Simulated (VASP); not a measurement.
# Zr₂Ir: electron bands

Zr₂Ir (space group I4/mcm, No. 140), a = 6.460 Å and c = 5.667 Å. The plot shows bands taken from a PBEsol calculation by VASP (5 × 5 × 5 k-points). Zero is the Fermi level.

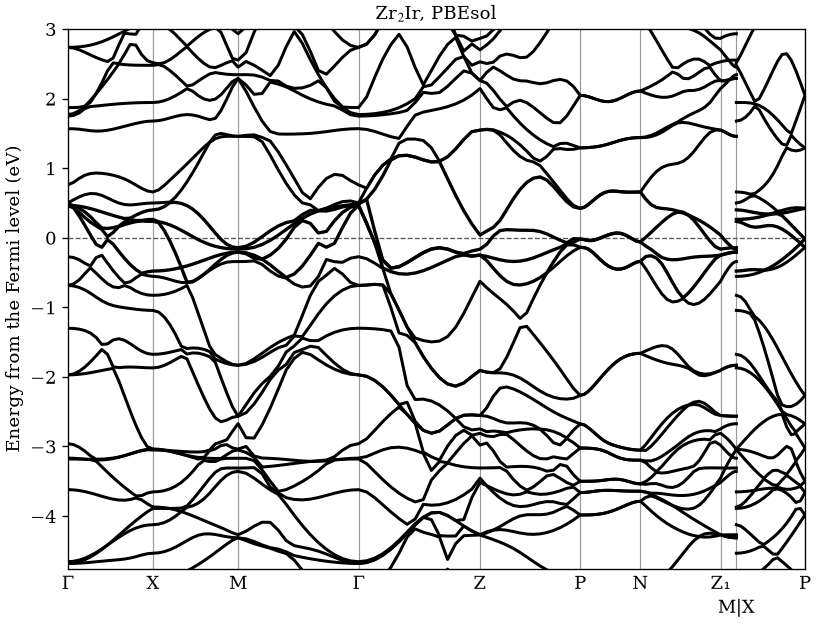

There is no gap: four bands pass through the Fermi level on the path. The lowest of them runs from −0.87 eV between Z₁ and N (about 47 % of the way from Z₁) to 0.47 eV at Γ. Another, higher up, runs from −0.44 eV between Γ and Z (about 27 % of the way from Γ) to 0.47 eV at Γ. Spin–orbit coupling is left out; with Ir in the crystal it would split and shift some of these bands, gaps included.

Run time: 2.7 min on 4 MPI ranks of AMD EPYC 7R43 (Zen 3), shared host (VASP, SCF and bands, PBEsol, Zr2Ir, 6 atoms, k-mesh 5×5×5, cutoff 400 eV).
